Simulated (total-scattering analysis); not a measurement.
# Heat capacity and thermal expansion of rock-salt NiO

512 atoms of rock-salt NiO were heated step by step at zero pressure. The method: classical molecular dynamics, Morse and Coulomb pair potential with partial charges (Pedone, Malavasi, Menziani, Cormack and Segre, J. Phys. Chem. B 110, 11780 (2006)). Each point is an average over 5.2 ps; the energy holds the mean potential energy and 3/2 kT of motion. The run at 2070 K is left out, neither a sound crystal nor a full liquid.

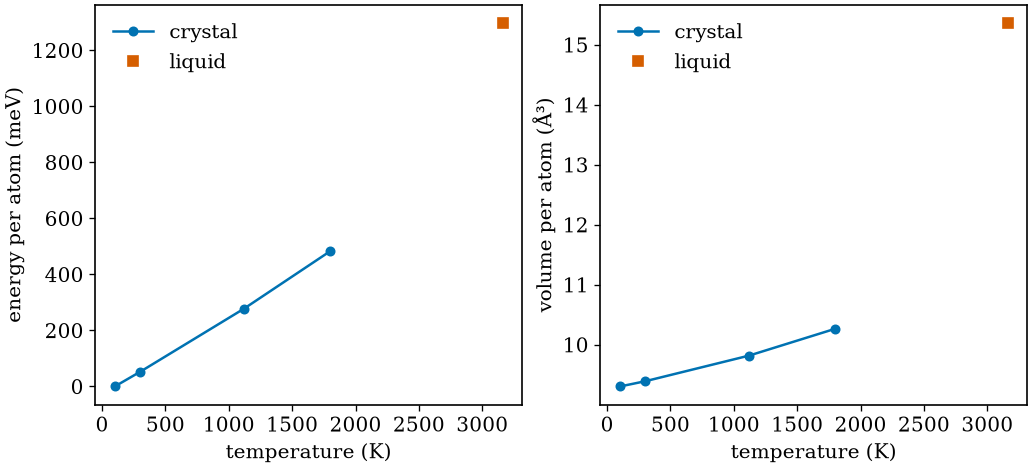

In the crystal the energy rises in a nearly straight line. Up to 1120 K its slope is 3.17 k per atom (k is Boltzmann's constant). Classical mechanics gives 3 k for atoms on harmonic springs, half in motion and half in the springs: the rule of Dulong and Petit. The small difference comes from forces that aren't quite harmonic. Quantum effects, which this run leaves out, would lower it at low temperature. The volume per atom grows with it. A straight line up to 1120 K means a linear expansion coefficient of 18 × 10⁻⁶ per K (a third of the relative slope of the volume). That is this potential's value, not a measured one. The crystal still holds at 1800 K, and the run at 3160 K is liquid. A periodic crystal has no surface where melting could begin and overheats, so these runs only say that the potential's melting point lies below 3160 K.

Values given without a source come from calculations.

Measured cost: 2 min on 1 thread of Arm Neoverse V2, shared host (LAMMPS, dynamics of 58046 steps in all, NiO, 512 atoms).
